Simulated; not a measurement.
# BrF₂H₂InOSi: a spread of methods and bases

Aim: run BrF₂H₂InOSi under a spread of inputs, and see what each costs and gives.

Computed with an electronic-structure code, Gaussian basis. Level: the settings change from run to run.

## (1) The geometry

The geometry comes from an earlier relaxation with PBE0-D4 in a triple-zeta def2 set; it is a stationary point, not always the lowest conformer. In takes a core potential in def2 sets; no spin-orbit term is included.

SMILES `F[Si](F)(Br)[O][InH2]`, 8 atoms, charge 0, spin multiplicity 1.

Atoms are counted from 1 here; the program's logs count them from 0.

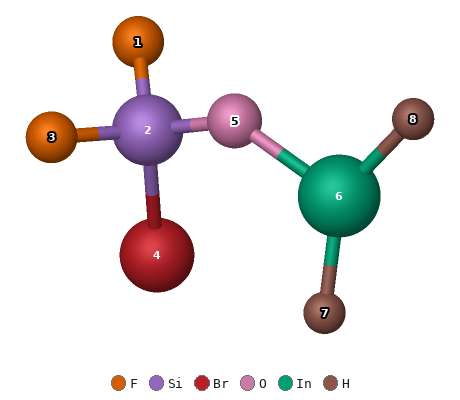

The structure; fluorine orange, silicon purple, bromine red, oxygen pink, indium teal, hydrogen brown; atoms are numbered from 1 in the order of the file.

## (2) revPBE0/def2-TZVPD

This run has D3(BJ) dispersion.

The input, in.yaml:

```yaml
crystal:
  periodic: [false, false, false]
  atoms:
    - {symbol: F, position_ang: [-2.680599, -0.206641, -0.051227]}
    - {symbol: Si, position_ang: [-1.188555, -0.720422, -0.003277]}
    - {symbol: F, position_ang: [-1.199348, -2.005812, 0.917192]}
    - {symbol: Br, position_ang: [-0.668260, -1.392173, -2.039417]}
    - {symbol: O, position_ang: [-0.205548, 0.389742, 0.535129]}
    - {symbol: In, position_ang: [1.637426, 1.161105, 0.254373]}
    - {symbol: H, position_ang: [2.556471, 0.200631, -0.800596]}
    - {symbol: H, position_ang: [1.748404, 2.573570, 1.187823]}
basis:
  gaussian: {orbitals: def2-TZVPD}
hamiltonian: {xc: {name: revPBE0}, dispersion: d3bj}
output: {forces: true}
```

Run with:

```console
dft run in.yaml --threads 2 --pin off --events-out ev --progress --plain --max-ram 32768MiB --backend cuda --devices 0, --max-vram 18GiB
```

Standard output (excerpt; [...] marks lines left out):

```text
Functional definition: revPBE0
  name "revPBE0"
  cite "Zhang & Yang, Phys. Rev. Lett. 80, 890 (1998) doi:10.1103/PhysRevLett.80.890"
  cite "Adamo & Barone, J. Chem. Phys. 110, 6158 (1999) doi:10.1063/1.478522"
  cite "Perdew, Burke & Ernzerhof, Phys. Rev. Lett. 77, 3865 (1996) doi:10.1103/PhysRevLett.77.3865"
[...]
1961 factors; their error is unknown
[...]
mean field -90612.42232725 eV, -3329.9451012205 hartree, gradient 4.5e-5 eV, S^2 0.000000; 0 other end points of the search recorded, 0 dependent functions left out
[...]
reference -90612.42239876 eV, -3329.9451038484 hartree; 49, 49 occupied and 245, 245 virtual orbitals, 1961 factors
Total energy: -90612.84965723 eV, -3329.9608053076 hartree
Atom 0 at    -2.680599    -0.206641    -0.051227 Å, force    -0.173681     0.062563    -0.007848 eV/Å
Atom 1 at    -1.188555    -0.720422    -0.003277 Å, force     0.078486     0.032365    -0.050550 eV/Å
Atom 2 at    -1.199348    -2.005812     0.917192 Å, force     0.002909    -0.152260     0.106186 eV/Å
Atom 3 at    -0.668260    -1.392173    -2.039417 Å, force     0.024475    -0.027958    -0.091123 eV/Å
Atom 4 at    -0.205548     0.389742     0.535129 Å, force    -0.034774     0.048233     0.063857 eV/Å
Atom 5 at     1.637426     1.161105     0.254373 Å, force     0.070468     0.018406    -0.020638 eV/Å
Atom 6 at     2.556471     0.200631    -0.800596 Å, force     0.024756    -0.020208    -0.022652 eV/Å
Atom 7 at     1.748404     2.573570     1.187823 Å, force     0.007363     0.038858     0.022768 eV/Å
Dipole moment:     0.846259     0.515049     0.037221 e Å
```

It took 5 s on 1 × H100 (card shared with other runs) with 2 threads of AMD EPYC 7R13, shared host; peak host memory 0.96 GiB.

Largest force 0.186 eV/Å, dipole 4.76 D.

## (3) rPW86-PBE/def2-mTZVP

in.yaml: that of step 2 with these lines changed.

```diff
@@ -12,4 +12,3 @@
 basis:
-  gaussian: {orbitals: def2-TZVPD}
-hamiltonian: {xc: {name: revPBE0}, dispersion: d3bj}
-output: {forces: true}
+  gaussian: {orbitals: def2-mTZVP}
+hamiltonian: {xc: {name: rPW86-PBE}}
```

Run with:

```console
dft run in.yaml --threads 2 --pin off --events-out ev --progress --plain --max-ram 32768MiB --backend cpu
```

Standard output:

```text
Functional definition: rPW86-PBE
  name "rPW86-PBE"
  cite "Murray, Lee & Langreth, J. Chem. Theory Comput. 5, 2754 (2009) doi:10.1021/ct900365q"
  cite "Perdew, Burke & Ernzerhof, Phys. Rev. Lett. 77, 3865 (1996) doi:10.1103/PhysRevLett.77.3865"
  parent pbe
  exchange = rpw86_x
  correlation = pbe_c
1470 factors; their error is unknown
mean field evaluation 1: about -90655.9471 eV, gradient 9.3e1 eV
mean field evaluation 2: about -90509.9956 eV, gradient 2.3e2 eV
mean field evaluation 4: about -90667.3374 eV, gradient 3.4e1 eV
mean field evaluation 8: about -90669.0871 eV, gradient 2.9e-1 eV
mean field evaluation 16: about -90669.0558 eV, gradient 2.2e-4 eV
mean field -90669.05576488 eV, -3332.0263416661 hartree, gradient 4.0e-5 eV, S^2 0.000000; 0 other end points of the search recorded, 0 dependent functions left out
reference -90669.05590477 eV, -3332.0263468068 hartree; 49, 49 occupied and 113, 113 virtual orbitals, 1470 factors
Total energy: -90669.05590477 eV, -3332.0263468068 hartree
```

Run time: 7 s. Hardware: 2 threads of AMD EPYC 7R13, shared host.

## (4) r2SCAN/ANO-RCC-VTZP

Set apart from the defaults: charge -1, multiplicity 2, coordinates scaled by 1.05, relativity set to none, the search for lower states set to light.

The input, in.yaml:

```yaml
crystal:
  periodic: [false, false, false]
  atoms:
    - {symbol: F, position_ang: [-2.814629, -0.216974, -0.053789]}
    - {symbol: Si, position_ang: [-1.247983, -0.756443, -0.003441]}
    - {symbol: F, position_ang: [-1.259316, -2.106102, 0.963052]}
    - {symbol: Br, position_ang: [-0.701673, -1.461782, -2.141388]}
    - {symbol: O, position_ang: [-0.215826, 0.409229, 0.561886]}
    - {symbol: In, position_ang: [1.719297, 1.219160, 0.267092]}
    - {symbol: H, position_ang: [2.684294, 0.210663, -0.840626]}
    - {symbol: H, position_ang: [1.835824, 2.702249, 1.247214]}
basis:
  gaussian: {orbitals: ANO-RCC-VTZP}
total_charge: -1
magnetization: {spin_polarized: true, initial_magnetization: 1}
hamiltonian: {xc: {name: r2SCAN}, pseudopotentials: {relativity: none}}
scf: {lower_state_search: light}
output: {forces: true}
```

Same command.

Standard output (excerpt; [...] marks lines left out):

```text
Functional definition: r2SCAN
  name "r2SCAN"
  cite "Furness, Kaplan, Ning, Perdew & Sun, J. Phys. Chem. Lett. 11, 8208 (2020) doi:10.1021/acs.jpclett.0c02405"
  cite "Furness, Kaplan, Ning, Perdew & Sun, J. Phys. Chem. Lett. 11, 9248 (2020) doi:10.1021/acs.jpclett.0c03077"
  parent r2scan
[...]
2131 factors; their error is unknown
[...]
mean field -236999.15624373 eV, -8709.5583481592 hartree, gradient 2.6e-5 eV, S^2 0.759915; 1 other end points of the search recorded, 0 dependent functions left out
[...]
reference -236999.15631577 eV, -8709.5583508068 hartree; 64, 63 occupied and 199, 200 virtual orbitals, 2131 factors
WARN: the results are in doubt because the basis set is contracted for relativity, which is off
Total energy: -236999.15631577 eV, -8709.5583508068 hartree
Atom 0 at    -2.814629    -0.216974    -0.053789 Å, force     1.703266    -0.833978     0.115445 eV/Å
Atom 1 at    -1.247983    -0.756443    -0.003441 Å, force     1.771550     2.124282     1.490574 eV/Å
Atom 2 at    -1.259316    -2.106102     0.963052 Å, force    -0.289423     1.455692    -1.203614 eV/Å
Atom 3 at    -0.701673    -1.461782    -2.141388 Å, force    -0.392377     0.290087     1.090374 eV/Å
Atom 4 at    -0.215826     0.409229     0.561886 Å, force     0.394300    -1.769048    -2.002609 eV/Å
Atom 5 at     1.719297     1.219160     0.267092 Å, force    -2.237864    -0.831604     0.379286 eV/Å
Atom 6 at     2.684294     0.210663    -0.840626 Å, force    -0.735763     0.426512     0.648390 eV/Å
Atom 7 at     1.835824     2.702249     1.247214 Å, force    -0.213689    -0.861944    -0.517847 eV/Å
Dipole moment:    -0.586433    -0.597544    -0.475002 e Å
In doubt: the basis set is contracted for relativity, which is off
```

Run time: 60 s. Hardware: 2 threads of AMD EPYC 7R13, shared host; peak memory 0.86 GiB.

Largest force 3.142 eV/Å, ⟨S²⟩ 0.760. The log holds a warning on this run.

## (5) PBE/x2c-TZVPPall

Set apart from the defaults: a point charge of 2.00 e beside it.

The input, in.yaml:

```yaml
crystal:
  periodic: [false, false, false]
  atoms:
    - {symbol: F, position_ang: [-2.680599, -0.206641, -0.051227]}
    - {symbol: Si, position_ang: [-1.188555, -0.720422, -0.003277]}
    - {symbol: F, position_ang: [-1.199348, -2.005812, 0.917192]}
    - {symbol: Br, position_ang: [-0.668260, -1.392173, -2.039417]}
    - {symbol: O, position_ang: [-0.205548, 0.389742, 0.535129]}
    - {symbol: In, position_ang: [1.637426, 1.161105, 0.254373]}
    - {symbol: H, position_ang: [2.556471, 0.200631, -0.800596]}
    - {symbol: H, position_ang: [1.748404, 2.573570, 1.187823]}
basis:
  gaussian: {orbitals: x2c-TZVPPall, point_charges: [{charge: 2.00, position_ang: [6.074, 0.563, -0.638]}]}
hamiltonian: {xc: {name: PBE}}
output: {forces: true}
```

Run with:

```console
dft run in.yaml --threads 2 --pin off --events-out ev --progress --plain --max-ram 32768MiB --backend cuda --devices 0, --max-vram 18GiB
```

Standard output (excerpt; [...] marks lines left out):

```text
Functional definition: PBE
  name "PBE"
  cite "Perdew, Burke & Ernzerhof, Phys. Rev. Lett. 77, 3865 (1996) doi:10.1103/PhysRevLett.77.3865"
  parent pbe
[...]
1814 factors; their error is unknown
[...]
mean field -246343.68620981 eV, -9052.9634904627 hartree, gradient 1.9e-5 eV, S^2 0.000000; 0 other end points of the search recorded, 0 dependent functions left out
[...]
reference -246343.68625535 eV, -9052.9634921364 hartree; 63, 63 occupied and 208, 208 virtual orbitals, 1814 factors
Total energy: -246343.68625535 eV, -9052.9634921364 hartree
Relativity: scalar
Atom 0 at    -2.680599    -0.206641    -0.051227 Å, force    -0.189608     0.289392     0.013065 eV/Å
Atom 1 at    -1.188555    -0.720422    -0.003277 Å, force    -1.077948    -1.042541    -0.735695 eV/Å
Atom 2 at    -1.199348    -2.005812     0.917192 Å, force     0.218534    -0.288054     0.342292 eV/Å
Atom 3 at    -0.668260    -1.392173    -2.039417 Å, force     0.207446     0.011188    -0.194674 eV/Å
Atom 4 at    -0.205548     0.389742     0.535129 Å, force     1.542074     1.242903     0.460044 eV/Å
Atom 5 at     1.637426     1.161105     0.254373 Å, force    -1.447660     0.092454     0.485136 eV/Å
Atom 6 at     2.556471     0.200631    -0.800596 Å, force     0.874732    -0.317277    -0.318042 eV/Å
Atom 7 at     1.748404     2.573570     1.187823 Å, force     0.233568     0.087073     0.017102 eV/Å
Dipole moment:    -0.037444     0.427810     0.124351 e Å
```

Wall time 4.3 s (1 × H100 (card shared with other runs) with 2 threads of AMD EPYC 7R13, shared host); peak host memory 0.82 GiB.

Largest force 2.033 eV/Å, dipole 2.15 D.

## (6) CAM-B3LYP/def2-TZVP

Set apart from the defaults: atoms shaken by 0.15 Å, relativity set to none, high accuracy.

The input, in.yaml:

```yaml
crystal:
  periodic: [false, false, false]
  atoms:
    - {symbol: F, position_ang: [-2.841893, -0.274312, 0.094857]}
    - {symbol: Si, position_ang: [-1.049329, -0.709790, 0.183826]}
    - {symbol: F, position_ang: [-1.126502, -2.253521, 0.764865]}
    - {symbol: Br, position_ang: [-0.615765, -1.236544, -1.987927]}
    - {symbol: O, position_ang: [-0.567979, 0.309952, 0.519159]}
    - {symbol: In, position_ang: [1.557457, 1.250365, 0.505826]}
    - {symbol: H, position_ang: [2.649745, 0.221561, -0.995521]}
    - {symbol: H, position_ang: [1.735557, 2.202372, 1.226425]}
basis:
  gaussian: {orbitals: def2-TZVP}
hamiltonian: {xc: {name: CAM-B3LYP}, pseudopotentials: {relativity: none}}
accuracy: high
output: {forces: true}
```

Run with:

```console
dft run in.yaml --threads 2 --pin off --events-out ev --progress --plain --max-ram 32768MiB --backend cpu
```

Standard output (excerpt; [...] marks lines left out):

```text
Functional definition: CAM-B3LYP
  name "CAM-B3LYP"
  cite "Yanai, Tew & Handy, Chem. Phys. Lett. 393, 51 (2004) doi:10.1016/j.cplett.2004.06.011"
  cite "Iikura, Tsuneda, Yanai & Hirao, J. Chem. Phys. 115, 3540 (2001) doi:10.1063/1.1383587"
  cite "Becke, Phys. Rev. A 38, 3098 (1988) doi:10.1103/PhysRevA.38.3098"
  cite "Lee, Yang & Parr, Phys. Rev. B 37, 785 (1988) doi:10.1103/PhysRevB.37.785"
  cite "Vosko, Wilk & Nusair, Can. J. Phys. 58, 1200 (1980) doi:10.1139/p80-159"
[...]
  # Exact exchange under (alpha + beta erf(omega r))/r, Becke's under what is left of 1/r.
[...]
4143 factors; integrals over basis functions are off by at most 2.0e-8 eV
660 factors; integrals over basis functions are off by at most 1.8e-9 eV
[...]
mean field -90609.57822575 eV, -3329.8405824184 hartree, gradient 1.6e-8 eV, S^2 0.000000; 0 other end points of the search recorded, 0 dependent functions left out
[...]
reference -90609.57824863 eV, -3329.8405832591 hartree; 49, 49 occupied and 191, 191 virtual orbitals, 4143 factors
Total energy: -90609.57824863 eV, -3329.8405832591 hartree
Atom 0 at    -2.841893    -0.274312     0.094857 Å, force     3.406772    -1.396887     0.266634 eV/Å
Atom 1 at    -1.049329    -0.709790     0.183826 Å, force   -29.323760   -49.215537   -18.042018 eV/Å
Atom 2 at    -1.126502    -2.253521     0.764865 Å, force     0.588374     2.278586     0.127399 eV/Å
Atom 3 at    -0.615765    -1.236544    -1.987927 Å, force     0.130456     0.080232     0.306339 eV/Å
Atom 4 at    -0.567979     0.309952     0.519159 Å, force    26.875220    48.691615    17.285933 eV/Å
Atom 5 at     1.557457     1.250365     0.505826 Å, force    -2.495009   -16.727539   -13.753589 eV/Å
Atom 6 at     2.649745     0.221561    -0.995521 Å, force    -1.631570     1.176510     2.047698 eV/Å
Atom 7 at     1.735557     2.202372     1.226425 Å, force     2.449517    15.113020    11.761605 eV/Å
Dipole moment:     1.780958     1.189832     0.719861 e Å
```

It took 43 s on 2 threads of AMD EPYC 7R13, shared host; peak memory 2.1 GiB.

Largest force 60.063 eV/Å, dipole 10.85 D.

[end of part 1 of 2]
